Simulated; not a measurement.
**Run report: Al$_{2}$Pt, single-point calculation**

System: Al$_{2}$Pt (Fm-3m, 3 atoms in the cell).
Method: DFT, PBE, plane waves, PAW, spin-orbit coupling.

The structure derives from an entry of the Crystallography Open Database. Figures and captions count atoms from 1; the log counts them from 0 in places.

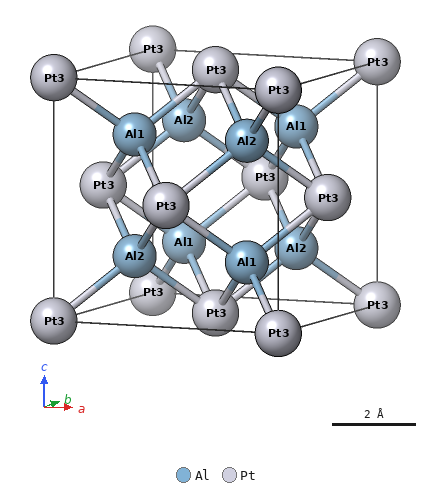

**Figure 1.** The structure as given in the input (ball-and-stick view of the cell 4 times as large as that of the calculation, set on its symmetry axes, seen slightly off an axis; atoms are numbered from 1 in the order of the input). Near neighbours in the crystal (not all of them lie inside the picture): Al has 4 Pt at 2.57 Å; Pt has 8 Al at 2.57 Å.

### Input
```yaml
crystal:
  lattice:
    - [4.2047455503, 0.0, 0.0]
    - [-2.1023727751, 3.641416463, 0.0]
    - [2.1023727751, 1.2138054877, 3.4331603655]
  atoms:
    - { symbol: Al, position: [0.5, 0.75, 0.75] }
    - { symbol: Al, position: [0.5, 0.25, 0.25] }
    - { symbol: Pt, position: [0.0, 0.0, 0.0] }
basis:
  ecutwfc: 420
kpoints:
  mp_grid: { grid: [9, 9, 10] }
hamiltonian:
  xc: pbe
scf:
  occupations: { method: gaussian, width: 0.3 }
output:
  forces: true
  eigenvalues: true
  stress: true
magnetization:
  noncollinear: true
  spin_orbit: true
```

Machine: 2 threads of Arm Neoverse V2, 24 GiB of memory available, shared host.

Launched with:
```bash
dft run input.yaml --threads 2 --pin off --max-ram 4096MiB --backend cpu --events-out ev --progress --plain --runs-dir out
```

### The program's output
```
Warning: crystal.symmetry: narrowed to the stabiliser of the k-point mesh — unitary ops 48 → 4, anti-unitary 48 → 4; excluded 88 operations that carry a point of the 9×9×10 mesh (shift [0, 0, 0]) off the mesh (the run samples exactly the mesh kpoints.mp_grid names, as under crystal.symmetry.detect: false, and its converged state has the mesh's symmetry, not the crystal's; ε∞, the Born charges and the force constants of a linear response (`dielectric:` by the response, `phonons.method: dfpt`) are averaged over those of the crystal's operations that the state keeps within a tolerance, where `mesh_tensors`, `unaveraged_element` or `gamma_mean_max_change_ev_ang2` stands beside them; a row that `dielectric.field_direction` solves alone is averaged likewise, with nothing beside; a Γ-centred mesh of equal divisions is mapped onto itself by every operation and keeps the whole group, as does a half-shifted one under kpoints.further_shifts: images)
Engine: dft, aarch64-unknown-linux-gnu
Pseudopotentials: kind: paw_fr
Pseudopotential: Al, paw_fr, valence charge 3, recommended cutoff 420 eV (normal), Al.paw#standard-fr
Pseudopotential: Pt, paw_fr, valence charge 18, recommended cutoff 420 eV (normal), Pt.paw#standard-fr
Functional definition: PBE
  parameter kappa = 0.804
  parameter beta = 0.06672455060314922
  exchange = pbe_x(kappa = kappa, mu = beta*pi^2/3)
  correlation = pbe_c(beta = beta)
non-collinear run that drives no moment, with spin-orbit: no starting moment large enough to seed its density (crystal.atoms[].spin), no starting occupations that ask for one, no magnetisation constraint and no magnetic field, so the semilocal B_xc is pinned to zero
Crystal: 3 atoms, lattice volume = 52.566 Å³
Basis set: ecut = 420 eV, 965 PW (Γ), exchange–correlation on 60×60×60 points (8 copies of the dense FFT grid, shifted against one another)
Bands: 32, of which v1, the nominal top of the filled ones, is band 24 counted from 1 (23 counted from 0)
Symmetry: 4 space group operations + 4 with time reversal
k-points: 230 of 810
Projection manifold: j_resolved (fully-relativistic pseudo-atomic orbitals)
Non-local potential: Al, projectors of the file, l = 0: 2, l = 1: 4, l = 2: 2
Non-local potential: Pt, projectors of the file, l = 0: 3, l = 1: 4, l = 2: 4, l = 3: 2
PAW form: soft (Blöchl's): semilocal exchange-correlation on the pseudo side does not see the compensation charge
PAW one-centre angular grid: Al, 110 points (default); XC on 64 Gauss nodes
PAW one-centre angular grid: Pt, 590 points (default); XC on 64 Gauss nodes
Initial density: superposition of atomic densities (chi_scale 0.1, normalization cell, long waves kept (reshape's long-wave potential 0.00 eV rms))
Initial wavefunctions: pseudopotential atomic-orbital guess
Functional: x = pbe(κ = 0.804, μ = 0.2195149727645171), c = pbe(β = 0.06672455060314922)
SCF iter   1: F=—  HF=-13636.411404 eV  |F-HF|=—  |Δ(HF+E_count)|=         —  Δρ=9.16e-2  dr2=5.45e0  dr2_m=0.00e0 (ungated)  ethr=3.10e-3  |M|=0.00e0 ∫|m|=0.00e0 μB  |m|>n=0.0e0 m-floor=0.0e0 τ_xc=0.0e0  β_m=0.30  ⟨swp⟩=5.7  Hψ=17465  notcnv=0
preconditioner: auto → Kerker (q_TF=auto, 2.394 Å⁻¹)  [metal: Δε(μ)=0.010 eV  Ē_g=7.777 eV  σ=0.300 eV  W_gap=0.02  n_scr=14 (ndim 8)  ℏωp=20.5 eV  f_vac=0.000  D(μ)=1.46/eV (n_scr^D=14)]
spin=Noncollinear: Kerker preconditioning applied to the charge; magnetization (m_x, m_y, m_z) channels mix plain (no charge-response kernel on spin).
SCF iter   2: F=—  HF=-13635.497927 eV  |F-HF|=—  |Δ(HF+E_count)|=   9.13e-1  Δρ=4.49e-2  dr2=1.04e0  dr2_m=0.00e0 (ungated)  ethr=3.10e-3  |M|=0.00e0 ∫|m|=0.00e0 μB  |m|>n=0.0e0 m-floor=0.0e0 τ_xc=0.0e0  β_m=0.41  ⟨swp⟩=2.3  Hψ=6957  notcnv=0  defer=526
SCF iter   3: F=—  HF=-13635.307504 eV  |F-HF|=—  |Δ(HF+E_count)|=   1.90e-1  Δρ=1.57e-2  dr2=8.62e-2  dr2_m=0.00e0 (ungated)  ethr=3.10e-3  |M|=0.00e0 ∫|m|=0.00e0 μB  |m|>n=0.0e0 m-floor=0.0e0 τ_xc=0.0e0  β_m=0.71  ⟨swp⟩=2.0  Hψ=5491  notcnv=0  defer=526
SCF iter   4: F=—  HF=-13635.306392 eV  |F-HF|=—  |Δ(HF+E_count)|=   1.11e-3  Δρ=2.55e-3  dr2=6.21e-3  dr2_m=0.00e0 (ungated)  ethr=3.59e-4  |M|=0.00e0 ∫|m|=0.00e0 μB  |m|>n=0.0e0 m-floor=0.0e0 τ_xc=0.0e0  β_m=0.85  ⟨swp⟩=1.0  Hψ=4595  notcnv=0  defer=540
SCF iter   5: F=—  HF=-13635.305551 eV  |F-HF|=—  |Δ(HF+E_count)|=   8.41e-4  Δρ=1.02e-3  dr2=7.11e-4  dr2_m=0.00e0 (ungated)  ethr=2.59e-5  |M|=0.00e0 ∫|m|=0.00e0 μB  |m|>n=0.0e0 m-floor=0.0e0 τ_xc=0.0e0  β_m=0.93  ⟨swp⟩=2.4  Hψ=5303  notcnv=0  defer=540
SCF iter   6: F=—  HF=-13635.305717 eV  |F-HF|=—  |Δ(HF+E_count)|=   1.66e-4  Δρ=2.64e-4  dr2=7.07e-5  dr2_m=0.00e0 (ungated)  ethr=2.96e-6  |M|=0.00e0 ∫|m|=0.00e0 μB  |m|>n=0.0e0 m-floor=0.0e0 τ_xc=0.0e0  β_m=0.96  ⟨swp⟩=2.7  Hψ=5773  notcnv=0  defer=540
SCF iter   7: F=—  HF=-13635.305764 eV  |F-HF|=—  |Δ(HF+E_count)|=   4.69e-5  Δρ=7.93e-5  dr2=6.11e-6  dr2_m=0.00e0 (ungated)  ethr=2.95e-7  |M|=0.00e0 ∫|m|=0.00e0 μB  |m|>n=0.0e0 m-floor=0.0e0 τ_xc=0.0e0  β_m=0.98  ⟨swp⟩=2.0  Hψ=5147  notcnv=0  defer=540
SCF iter   8: F=-13635.305765 eV  HF=-13635.305765 eV  |F-HF|=1.71e-8  |Δ(HF+E_count)|=   1.29e-6  Δρ=1.20e-5  dr2=5.51e-8  dr2_m=0.00e0 (ungated)  ethr=4.17e-10  |M|=0.00e0 ∫|m|=0.00e0 μB  |m|>n=0.0e0 m-floor=0.0e0 τ_xc=0.0e0  ⟨swp⟩=9.4  Hψ=20485  notcnv=0
SCF 1 converged in 8 iterations: F = -13635.305765 eV  dr2 = 5.51e-8
  greatest PAW one-centre occupation: 1.000 electrons in one spin orbital (limit 2), on the Pt atom at site 2 (counted from 0), in its partial waves of l = 0
SCF converged after 8 iterations
Magnetization: |M| = 0.0000 μB,  M = (+0.0000, +0.0000, +0.0000) μB
Absolute magnetization: 0.0000 μB (∫|m|)
  site 0: m = (+0.0000, +0.0000, +0.0000) μB, |m| = 0.0000 μB  (R = 1.06 Å)
  site 1: m = (+0.0000, +0.0000, +0.0000) μB, |m| = 0.0000 μB  (R = 1.06 Å)
  site 2: m = (+0.0000, +0.0000, +0.0000) μB, |m| = 0.0000 μB  (R = 1.06 Å)
Free energy (F): -13635.305765 eV
Harris-Foulkes:  -13635.305765 eV  (|F-HF|=1.71e-8)
Internal energy: -13635.253830 eV  (E = F + TS)
E sigma→0 (E₀):  -13635.279798 eV
Entropy (-TS):   -0.051935 eV (-17.312 meV/atom)
Fermi energy:    11.134465 eV
--- Per-component energies (eV) ---
  E_band       = -322.163624
  E_kinetic    = 685.624464
  E_local      = -2714.092604  (includes V_loc(G=0)·N_el)
  E_nonlocal   = 205.300052
  E_hartree    = 1077.885259
  E_xc         = -343.216995
  E_vxc        = -363.430235  (∫ρ·V_xc dr)
  E_paw        = -10414.735626  (= ΣΔE_a)
  E_vpaw       = -291.344704  (= ΣTr[D̂ρ^β])
  E_aug_tail   = 0.000151  (compensation charges beyond the density's cutoff)
  E_ewald      = -2132.018531
  E_smearing   = -0.051935  (= −TS)
  E_closure    = -0.000000  (closes the sum)
  Σ components = -13635.305765   (vs F -13635.305765, Δ=0.00e0)
--- Forces (eV/Å), atoms counted from 1 ---
  atom   1  Al     0.00394185     0.00227583    -0.00755289
  atom   2  Al    -0.00394185    -0.00227583     0.00755289
  atom   3  Pt     0.00000000    -0.00000000     0.00000000
  max |Σ_I F_I| component: 6.94e-18 eV/Å
--- Stress (GPa, compression-positive) ---
       -0.523684      -0.011015      -0.006016
       -0.011015      -0.510964      -0.003473
       -0.006018      -0.003474      -0.393029
  P = ⅓ Tr σ = -0.4759 GPa (-4.759 kbar)
--- Band table (eV; the first three rows and the last of 230) ---
  k-point 0: bands = ["-87.5407", "-87.5407", "-52.8890", "-52.8890", "-37.9303", "-37.9303", "-37.9292", "-37.9292", "1.0333", "1.0333", "5.7979", "5.7979", "5.7991", "5.7991", "6.5077", "6.5077", "7.6254", "7.6254", "7.6258", "7.6258", "13.9305", "13.9305", "13.9529", "13.9529", "15.2915", "15.2915", "15.2921", "15.2921", "16.3067", "16.3067", "16.3070", "16.3070"]
  k-point 1: bands = ["-87.5407", "-87.5407", "-52.8890", "-52.8890", "-37.9304", "-37.9304", "-37.9295", "-37.9295", "1.1687", "1.1687", "5.7735", "5.7735", "5.8236", "5.8236", "6.5152", "6.5152", "7.5825", "7.5825", "7.6352", "7.6352", "12.9959", "12.9959", "14.0442", "14.0442", "14.4622", "14.4622", "14.8115", "14.8115", "16.8266", "16.8266", "16.8386", "16.8386"]
  k-point 2: bands = ["-87.5407", "-87.5407", "-52.8891", "-52.8891", "-37.9306", "-37.9306", "-37.9301", "-37.9301", "1.5653", "1.5653", "5.6645", "5.6645", "5.8826", "5.8826", "6.5855", "6.5855", "7.4807", "7.4807", "7.6844", "7.6844", "11.1194", "11.1194", "13.4580", "13.4580", "14.0300", "14.0300", "14.5911", "14.5911", "16.6110", "16.6110", "16.6427", "16.6427"]
  k-point 229: bands = ["-87.5407", "-87.5407", "-52.8893", "-52.8893", "-37.9327", "-37.9327", "-37.9304", "-37.9304", "3.4391", "3.4391", "5.0706", "5.0706", "5.9907", "5.9907", "6.8388", "6.8388", "6.9236", "6.9236", "7.9329", "7.9329", "8.0522", "8.0522", "11.3874", "11.3874", "12.0479", "12.0479", "14.7046", "14.7046", "16.2125", "16.2125", "16.8226", "16.8226"]
```

### Summary

```csv
quantity,value
outcome,converged
space group (tolerance 0.01 Å),Fm-3m (225)
electrons treated,24
free energy,−13635.3058 eV
Fermi energy,11.134 eV
gap on the k-point mesh,none (metallic)
net moment of the cell,0.00 μB
integrated absolute moment,0.00 μB
pressure,−0.48 GPa
largest force (length of the vector),0.009 eV/Å
wall time,21 s (CPU time 41 s)
peak memory,0.8 GiB
```

### Remarks

Settings chosen away from the usual ones: scf.occupations.width set to 0.3 (from 0.1). These settings are looser than, or depart from, a standard set-up, so the numbers are not reference values for this system. Warnings of the run: the k-point mesh lowers the symmetry that the run can use.
